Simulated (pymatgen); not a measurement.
# The Debye–Waller factor in a powder pattern: VCdO₃

VCdO₃ in the orthorhombic space group Pnma, with a = 14.301 Å, b = 3.598 Å and c = 5.204 Å. The lines were computed for X-rays of 1.39222 Å by kinematic theory, once with the atoms at rest and then with B factors that average 1.40 Å², 2.80 Å² and 5.60 Å². Each pattern is scaled to its strongest line; the right panel compares each line with its height for atoms at rest, relative to the line at the lowest angle.

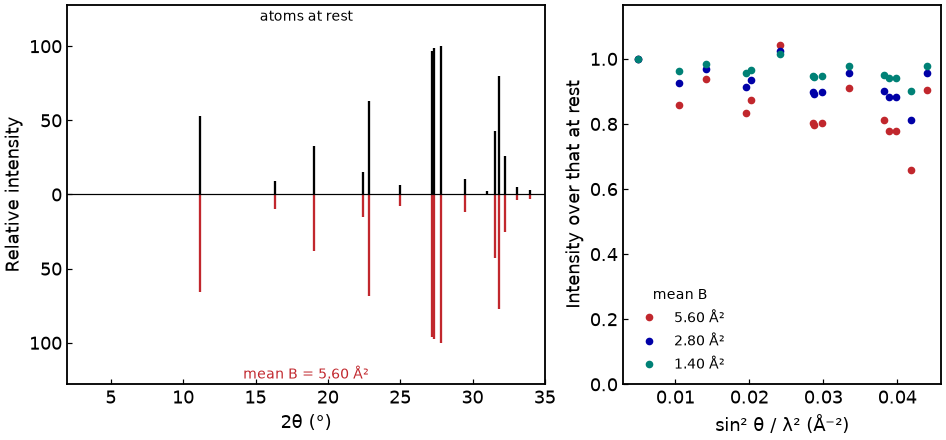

Thermal motion leaves every line where it is and weakens it by exp(−2B sin² θ/λ²), the more the higher the angle. (600) at 33.96°, the line at the highest angle that all runs share, keeps 91 % of its intensity when B averages 5.60 Å², measured against (200) at 11.17°. The formula with that mean B gives 65 %. The difference comes from the atoms' unlike B factors, which weigh differently in each line.

Measured cost of the runs behind these results (pymatgen, X-ray powder pattern, VCdO3): 4 runs, 1.5 s each, on 1 thread of Arm Neoverse V1, shared host.
